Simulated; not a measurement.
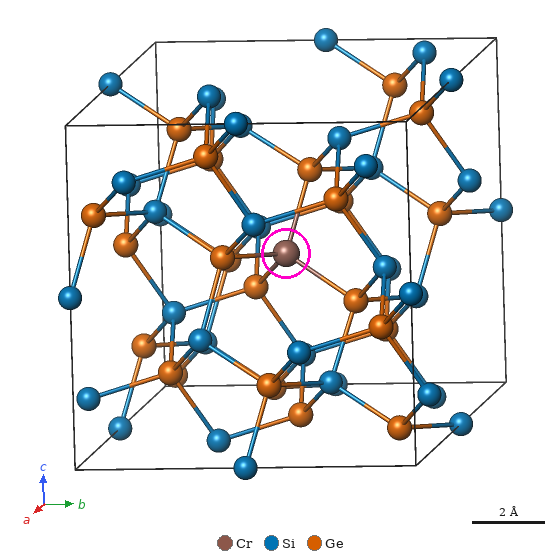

This ball-and-stick model is shown slightly off an axis. The edges of the supercell are marked. The host is SiGe, in a cell of 48 sites, and the cell carries a charge of +1. A ring marks the defect's site.

Identify the point defect.

Answer. Chromium on a silicon site (a substitutional impurity). It is bonded to four Ge in a tetrahedral arrangement at about 2.5 Å.

Level of theory and settings: unnamed code, DFT PBE, scalar-relativistic, plane waves, PAW, 420 eV cutoff, the zone sampled with 2×2×2 points, Gaussian smearing of 0.02 eV, collinear spins.

Does the cell have a net magnetic moment?

Answer. Yes, 3.0 μB in the cell.

The atoms were relaxed in the host's cell with DFT PBE, scalar-relativistic, plane waves, PAW.

A run of the PBE relaxation behind this (48 atoms in its input) took 5.7 min of wall time on 4 threads of Arm Neoverse V1, with a peak memory of 4.8 GiB. The machine was shared with other jobs. The program was a development build.
